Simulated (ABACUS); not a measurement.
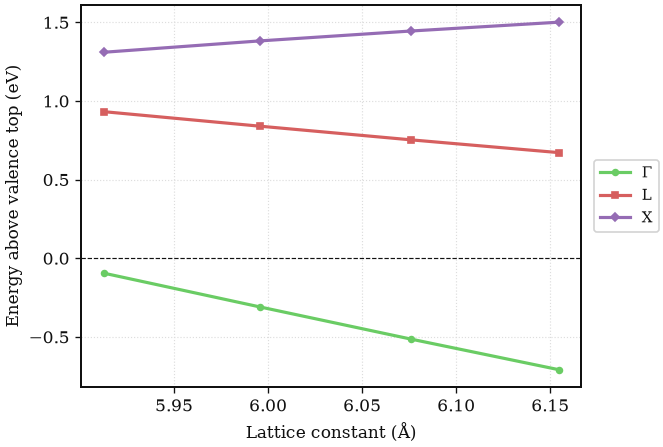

Lowest conduction level at each named k point, counted from the valence-band top at Γ. A negative value at Γ means that the s-like level, then filled, lies under the p-like triplet: the bands are inverted and there is no gap.

System: zincblende InAs, space group F-43m, 2 atoms in the primitive cell. The cell is scaled uniformly. Computed with ABACUS 3.10.1: LDA, PseudoDojo NC SR 0.4.1 LDA standard, no spin polarisation, no spin-orbit coupling, 6×6×6 k mesh, 1102 eV cutoff, Fermi-Dirac smearing of 0.05 eV.

> How does each level move from a = 5.913 Å to a = 6.154 Å?

Γ falls by 0.61 eV, L falls by 0.26 eV and X rises by 0.19 eV.

> What are the deformation potentials dE/d ln V?

Straight lines against ln V have slopes of −5.1 eV at Γ, −2.2 eV at L and +1.6 eV at X.

> Which of these conduction levels is lowest, and does that change?

The lowest is the one at Γ, over the whole range.

The values:
| cell | Γ (eV) | L (eV) | X (eV) | pressure (GPa) |
| --- | --- | --- | --- | --- |
| a = 5.913 Å | −0.10 | 0.93 | 1.31 | 3.8 |
| a = 5.995 Å | −0.31 | 0.84 | 1.38 | 0.9 |
| a = 6.076 Å | −0.51 | 0.75 | 1.45 | −1.5 |
| a = 6.154 Å | −0.71 | 0.67 | 1.50 | −3.3 |

Spin-orbit coupling is left out, which matters for In and As. Measured InAs has a positive gap at its own volume; this functional understates it.

Run times: 4 timed runs behind this (LDA equation of state; inputs of 2 atoms) took 6.5 to 6.8 s of wall time each, on 4 MPI ranks of Intel Xeon Platinum 8223CL (Skylake/Cascade Lake). The hosts were shared with other jobs.
